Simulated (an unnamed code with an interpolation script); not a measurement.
# Density of states of ZnGeP₂: LDA and G₀W₀

ZnGeP₂, tetragonal, space group I4̄2d (No. 122); a = 5.460 Å and c = 10.760 Å. LDA levels and G₀W₀ quasiparticle levels, both computed with an electronic-structure code and interpolated to a dense mesh through Wannier functions; each level is drawn as a Gaussian (σ = 0.25 eV), and only the bands next to the gap are shown, the empty ones as far up as the interpolation can be trusted.

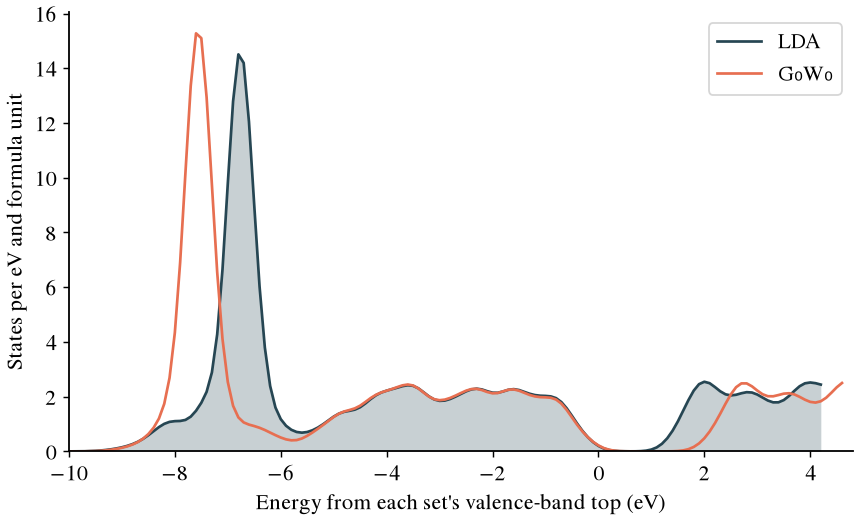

The quasiparticle correction widens the gap from 1.21 to 1.82 eV. The filled bands in the plot are 9.50 eV wide in LDA and 9.39 eV in G₀W₀. With larger bases and denser meshes the G₀W₀ gap would still shift a little. It also depends on the LDA levels that it starts from.

Measured cost of this study's runs, whether or not they are used above (LDA, ZnGeP2, 8 atoms, k-mesh 4×4×4, cutoff 420 eV), all on 1 × NVIDIA H100 80GB HBM3 (shared by up to 6 runs) with 3 threads of AMD EPYC 7R13 (Zen 3), shared host:

| run | empty bands | screening cutoff | frequencies | wall time |
| --- | --- | --- | --- | --- |
| SCF and Wannier overlaps | – | – | – | 36 s |
| G0W0 | 669 | 150 eV | contour deformation | 2.7 min |
